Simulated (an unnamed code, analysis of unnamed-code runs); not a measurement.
# Tl_Zn under the (100) surface of ZnF2: energy against depth

How does the energy of Tl_Zn change with depth under the (100) face of ZnF2? Model: a cell of 72 host atoms with 1 Zn taken out and 1 Tl put in, a symmetric slab with vacuum.

Method: plane-wave PAW DFT, PBE; a slab with vacuum, neutral defects, in the unnamed code.

**1. Starting point**

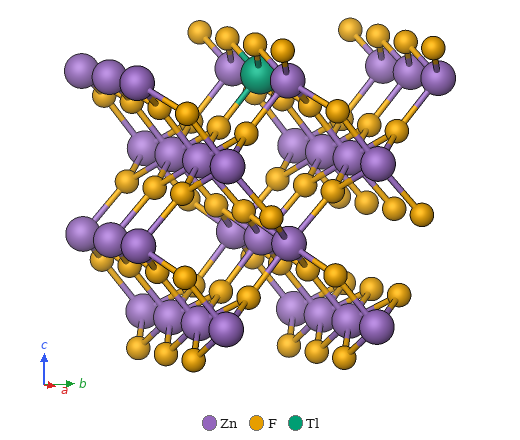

Start, viewed from the side, with the c axis up; zinc purple, fluorine orange, thallium teal. Some periodic images of atoms are drawn too.

The cell holds 72 atoms: 23 Zn, 48 F and 1 Tl. Cell: a = 9.399 Å, b = 9.406 Å, c = 22.000 Å, α = 90.0°, β = 90.0°, γ = 90.0°. It derives from ZnF2 (space group P4_2/mnm), repeated 3×2×1. Vacuum lies along c. Nearest the centre at fractional (0.667, 0.487, 0.667): Tl40 at 0.00 Å, F58 at 1.95 Å, F34 at 1.95 Å, F33 at 2.04 Å, F48 at 2.11 Å, F72 at 2.11 Å, Zn64 at 3.13 Å, Zn16 at 3.13 Å.

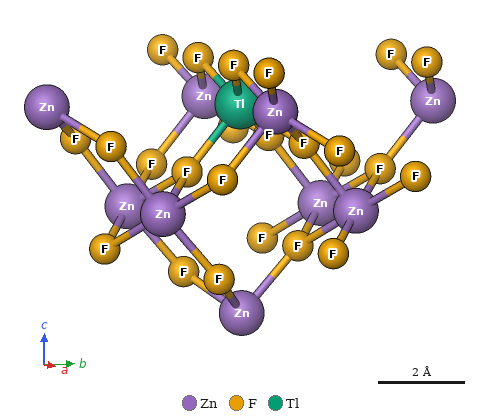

The atoms within 5 Å of the centre.

Structure file:

```xyz
72
Lattice="0.0000 9.3987 0.0000 -9.4059 0.0000 0.0000 0.0000 0.0000 22.0000" Properties=species:S:1:pos:R:3
Zn   -2.2272    1.5729    7.3067
Zn    0.0825    3.1394    9.7677
Zn   -2.2698    1.5735   12.2230
Zn    0.1223    3.1353   14.6845
F    -3.3589    3.1402    8.1576
F    -3.6386    1.5737   10.6645
F    -1.6410    3.1392    6.2995
F    -0.9379    1.5732    8.8855
F    -3.2909    3.1395   13.1053
F    -3.9931    1.5711   15.6925
F    -1.2866    3.1401   11.3260
F    -1.0085    1.5726   13.8329
Zn   -6.9317    1.5753    7.3054
Zn   -4.6216    3.1404    9.7661
Zn   -6.9719    1.5724   12.2246
Zn   -4.5791    3.1377   14.6846
F    -8.0617    3.1400    8.1586
F    -8.3409    1.5730   10.6665
F    -6.3476    3.1424    6.2972
F    -5.6413    1.5741    8.8834
F    -7.9925    3.1382   13.1072
F    -8.6985    1.5680   15.6928
F    -5.9897    3.1393   11.3255
F    -5.7099    1.5720   13.8336
Zn   -2.2275    4.7058    7.3068
Zn    0.0821    6.2724    9.7679
Zn   -2.2703    4.7062   12.2235
Zn    0.1220    6.2683   14.6844
F    -3.3589    6.2730    8.1578
F    -3.6389    4.7065   10.6649
F    -1.6424    6.2720    6.2989
F    -0.9382    4.7059    8.8854
F    -3.2906    6.2727   13.1056
F    -3.9932    4.7039   15.6922
F    -1.2874    6.2726   11.3254
F    -1.0089    4.7055   13.8331
Zn   -6.9326    4.7082    7.3056
Zn   -4.6215    6.2732    9.7663
Zn   -6.9723    4.7053   12.2245
Tl   -4.5793    6.2705   14.6845
F    -8.0621    6.2733    8.1593
F    -8.3410    4.7059   10.6663
F    -6.3511    6.2750    6.2956
F    -5.6416    4.7071    8.8832
F    -7.9928    6.2714   13.1071
F    -8.6980    4.7008   15.6922
F    -5.9898    6.2723   11.3256
F    -5.7106    4.7052   13.8337
Zn   -2.2275    7.8388    7.3068
Zn    0.0827    9.4052    9.7677
Zn   -2.2700    7.8393   12.2230
Zn    0.1224    9.4011   14.6847
F    -3.3586    9.4061    8.1579
F    -3.6387    7.8396   10.6646
F    -1.6419    9.4048    6.2989
F    -0.9381    7.8390    8.8852
F    -3.2905    9.4054   13.1053
F    -3.9929    7.8365   15.6924
F    -1.2869    9.4057   11.3254
F    -1.0081    7.8386   13.8321
Zn   -6.9326    7.8411    7.3056
Zn   -4.6215    9.4061    9.7662
Zn   -6.9720    7.8383   12.2246
Zn   -4.5783    9.4033   14.6849
F    -8.0619    9.4061    8.1585
F    -8.3413    7.8387   10.6666
F    -6.3476    9.4078    6.2972
F    -5.6414    7.8397    8.8830
F    -7.9923    9.4041   13.1076
F    -8.7003    7.8336   15.6937
F    -5.9900    9.4051   11.3252
F    -5.7102    7.8381   13.8338
```

The cell's shortest repeat is 9.4 Å.

**2. The clean slab**

The slab is cut stoichiometric, symmetric and without a dipole, at the in-plane lattice of the database's bulk structure, and all its atoms relax. Miller indices refer to pymatgen's conventional standard cell, whose axes can be ordered otherwise than in the space-group symbol.

File slab/input.yaml:

```yaml
crystal:
  lattice:
    - [0.0, 3.13289, 0.0]
    - [-4.702944, 0.0, 0.0]
    - [0.0, 0.0, 22.0]
  atoms:
    - { symbol: Zn, position: [0.5, 0.5, 0.3396724] }
    - { symbol: Zn, position: [1.0, 0.0, 0.4465575] }
    - { symbol: Zn, position: [0.5, 0.5, 0.5534425] }
    - { symbol: Zn, position: [1.0, 0.0, 0.6603276] }
    - { symbol: F, position: [1.0, 0.6968616, 0.3817555] }
    - { symbol: F, position: [0.5, 0.8031384, 0.4886406] }
    - { symbol: F, position: [1.0, 0.3031384, 0.2975892] }
    - { symbol: F, position: [0.5, 0.1968616, 0.4044743] }
    - { symbol: F, position: [1.0, 0.6968616, 0.5955257] }
    - { symbol: F, position: [0.5, 0.8031384, 0.7024108] }
    - { symbol: F, position: [1.0, 0.3031384, 0.5113594] }
    - { symbol: F, position: [0.5, 0.1968616, 0.6182445] }
basis:
  ecutwfc: 420
  xc_grid: 2
hamiltonian:
  xc: pbe
  pseudopotentials: { kind: paw, paw: { folder: soft_1 } }
kpoints:
  mp_grid: { grid: [6, 4, 1] }
scf:
  occupations: { method: fermi_dirac, width: 0.01 }
  max_iter: 100
relax:
  f_tol: 0.01
  max_steps: 100
  random_displacement: { amplitude: 0.03, seed: 6383 }
output:
  forces: true
  eigenvalues: true
```

Launch:

```sh
> dft run input.yaml --threads 32 --pin off --max-ram 84787MiB --backend cuda --events-out ev --progress --plain --runs-dir out --max-vram 78GiB
```

Numbers of over 12 decimals in the logs are rounded to 6 here.

The program printed:

```text
[...]
Engine: dft, aarch64-unknown-linux-gnu
[...]
Pseudopotential: Zn, paw, valence charge 12, recommended cutoff 420 eV (normal), soft_1/Zn.paw
Pseudopotential: F, paw, valence charge 7, recommended cutoff 420 eV (normal), soft_1/F.paw
Functional definition: PBE
[...]
Crystal: 12 atoms, lattice volume = 324.144 Å³
Basis set: ecut = 420 eV, 6333 PW (Γ), exchange–correlation on 48×64×300 points (8 copies of the dense FFT grid, shifted against one another)
Bands: 64, of which v1, the nominal top of the filled ones, is band 52 counted from 1 (51 counted from 0)
[...]
k-points: 14 of 24 (time reversal used)
[...]
Functional: x = pbe(κ = 0.804, μ = 0.219515), c = pbe(β = 0.066725)
SCF iter   1: F=—  HF=-19753.397540 eV  |F-HF|=—  |Δ(HF+E_count)|=         —  Δρ=8.12e-2  dr2=1.99e1  ethr=3.10e-3  ⟨swp⟩=7.3  Hψ=3749  notcnv=0  defer=12
[...]
SCF iter   6: F=-19747.452294 eV  HF=-19747.452292 eV  |F-HF|=2.21e-6  |Δ(HF+E_count)|=   1.97e-5  Δρ=4.70e-5  dr2=3.65e-6  ethr=9.26e-8  ⟨swp⟩=14.4  Hψ=4881  notcnv=0
SCF 2 converged in 6 iterations: F = -19747.452294 eV  dr2 = 3.65e-6
[...]
SCF 6 converged in 5 iterations: F = -19747.680708 eV  dr2 = 6.45e-8
relax step   6: F+E_penalty+E_count = -19747.68070758 eV  Δ(F+E_penalty+E_count) = -4.046e-4 eV  max|allowed force component| = 8.605e-3 eV/Å  Δτ_max = 0.0074 Å  (5 SCF iters, accepted)
SCF converged after 5 iterations
[...]
--- Forces (eV/Å), atoms counted from 1 ---
[...]
--- Band table (eV; the first three rows and the last of 14) ---
[...]
--- Relaxed structure (6 steps of the walk, 6 accepted, 0 SCFs on fresh bases) ---
[...]
```

Wall time 4 s (1 × NVIDIA GB200 with 32 threads of Arm Neoverse V2, shared host); peak memory 1.1 GiB; 28 s of CPU time.

Relaxation path:

```
step  energy less that of the first step (eV)  largest force component (eV/Å)
   1                                   0.0000                          1.4242
   2                                  -0.3183                          0.9790
   3                                  -0.5356                          0.1773
   4                                  -0.5442                          0.0487
   5                                  -0.5464                          0.0255
   6                                  -0.5468                          0.0086
```

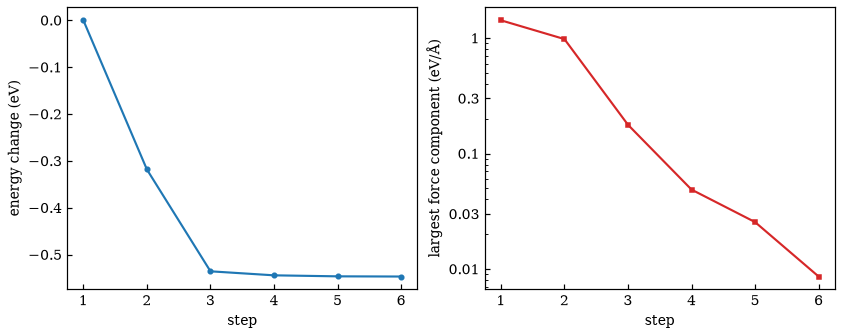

Energy and largest force along the relaxation.

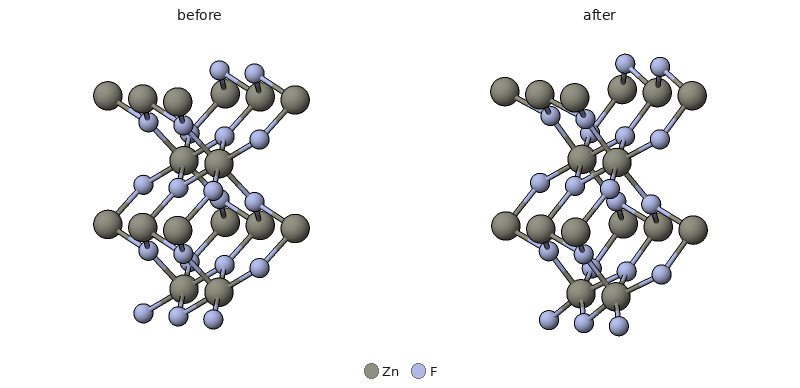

Before and after, at one scale.

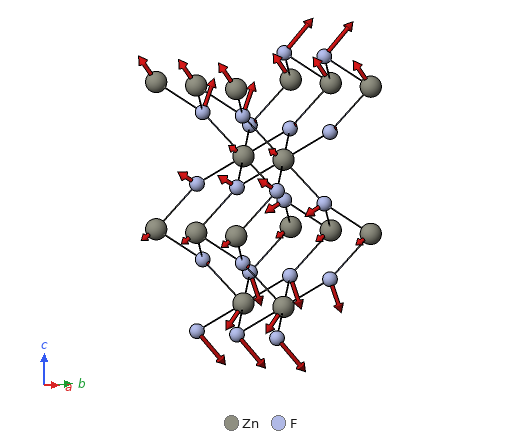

Displacements in the relaxation from the typed sites, exaggerated, the mean shift taken out; the longest in the cell stands for 0.33 Å. 2×1×1 cells are drawn. Some periodic images of atoms are drawn too.

The atoms that moved most (Å, from the sites as typed, ahead of the random displacement, the mean shift of all atoms taken out):

| atom | dx | dy | dz | length |
| --- | --- | --- | --- | --- |
| F10 | -0.226 | 0.001 | 0.246 | 0.334 |
| F7 | -0.225 | -0.001 | -0.246 | 0.334 |
| F12 | -0.086 | 0.001 | 0.233 | 0.249 |
| F5 | -0.086 | -0.001 | -0.233 | 0.249 |
| Zn1 | 0.119 | -0.001 | -0.162 | 0.200 |
| Zn4 | 0.118 | 0.001 | 0.162 | 0.200 |
| F6 | 0.133 | 0.000 | -0.078 | 0.154 |
| F11 | 0.133 | 0.000 | 0.078 | 0.154 |

With the common shift taken out, atoms move by up to 0.33 Å from the bulk-cut sites, and by up to 0.25 Å along the normal.

On a dense mesh the slab's energy differs by under 1 meV an atom, so the sampling is kept; the layers are compared at one sampling, where most of this error should cancel, which was not tested.

**3. Does the supercell reconstruct?**

The clean supercell is relaxed from displaced atoms, since a reconstruction that only the larger cell allows would otherwise be counted to the defect.

File pristine.relax/input.yaml:

```yaml
crystal:
  lattice:
    - [0.0, 9.39867, 0.0]
    - [-9.405888, 0.0, 0.0]
    - [0.0, 0.0, 22.0]
  atoms:
    - { symbol: Zn, position: [0.16721571, 0.23684257, 0.33211365] }
    - { symbol: Zn, position: [0.33396997, -0.00876836, 0.44396714] }
    - { symbol: Zn, position: [0.16737716, 0.24123183, 0.55561818] }
    - { symbol: Zn, position: [0.3341292, -0.01315598, 0.66746983] }
[... 62 atom lines left out ...]
    - { symbol: F, position: [1.00054914, 0.67497802, 0.28620769] }
    - { symbol: F, position: [0.83394518, 0.59969742, 0.40378491] }
    - { symbol: F, position: [1.00072982, 0.8496966, 0.59580108] }
    - { symbol: F, position: [0.83413448, 0.92498513, 0.71337694] }
    - { symbol: F, position: [1.00069425, 0.63687264, 0.5147139] }
    - { symbol: F, position: [0.83410247, 0.60702574, 0.62863753] }
basis:
  ecutwfc: 420
  xc_grid: 2
hamiltonian:
  xc: pbe
  pseudopotentials: { kind: paw, paw: { folder: soft_1 } }
kpoints:
  mp_grid: { grid: [2, 2, 1] }
scf:
  occupations: { method: fermi_dirac, width: 0.01 }
  max_iter: 80
output:
  forces: true
relax:
  f_tol: 0.015
  max_steps: 80
  random_displacement: { amplitude: 0.05, seed: 6392 }
```

The program printed:

```text
[...]
Crystal: 72 atoms, lattice volume = 1944.862 Å³
Basis set: ecut = 420 eV, 37993 PW (Γ), exchange–correlation on 128×128×300 points (8 copies of the dense FFT grid, shifted against one another)
Bands: 384, of which v1, the nominal top of the filled ones, is band 312 counted from 1 (311 counted from 0)
[...]
k-points: 4
[...]
relax step   1: F+E_penalty+E_count = -118485.40165624 eV  Δ(F+E_penalty+E_count) = +0.000e0 eV  max|allowed force component| = 1.042e0 eV/Å  Δτ_max = 0.0000 Å  (10 SCF iters, dr2 threshold 5.63e-6 eV [...]
[...]
SCF iter   2: F=—  HF=-118485.799939 eV  |F-HF|=—  |Δ(HF+E_count)|=   2.92e-2  Δρ=1.30e-3  dr2=2.62e-2  ethr=1.74e-5  ⟨swp⟩=2.5  Hψ=2368  notcnv=0  defer=263
[...]
SCF iter   6: F=-118485.792746 eV  HF=-118485.792744 eV  |F-HF|=1.68e-6  |Δ(HF+E_count)|=   1.64e-5  Δρ=1.55e-5  dr2=2.43e-6  ethr=1.09e-8  ⟨swp⟩=4.0  Hψ=5079  notcnv=0
SCF 2 converged in 6 iterations: F = -118485.792746 eV  dr2 = 2.43e-6
[...]
SCF 5 converged in 7 iterations: F = -118486.084358 eV  dr2 = 1.06e-8
[...]
relax step   5: F+E_penalty+E_count = -118486.08435799 eV  Δ(F+E_penalty+E_count) = -1.313e-3 eV  max|allowed force component| = 3.446e-3 eV/Å  Δτ_max = 0.0169 Å  (7 SCF iters, accepted)
SCF converged after 7 iterations
[...]
```

Wall time 4.7 s (1 × NVIDIA GB200 with 32 threads); peak memory 1.4 GiB; 20 s of CPU time.

Atoms end at most 0.01 Å from the small cell's positions, so the small cell's structure is at least a local minimum.

(Continued in part 2 of 2.)

[Logs are printed without paths, hosts, clocks, repeated set-up lines and the standing remarks that a program may print on its own settings, such as how far it seeks lower states.]

[Hosts, paths, dates, database ids (printed as entryN), source tags and the programs' standing remarks are cut or masked in the printed files.]

[Maps of the electrostatic potential energy from the unnamed code leave out the sawtooth potential of an applied field or a dipole correction, so their vacuum need not be flat.]
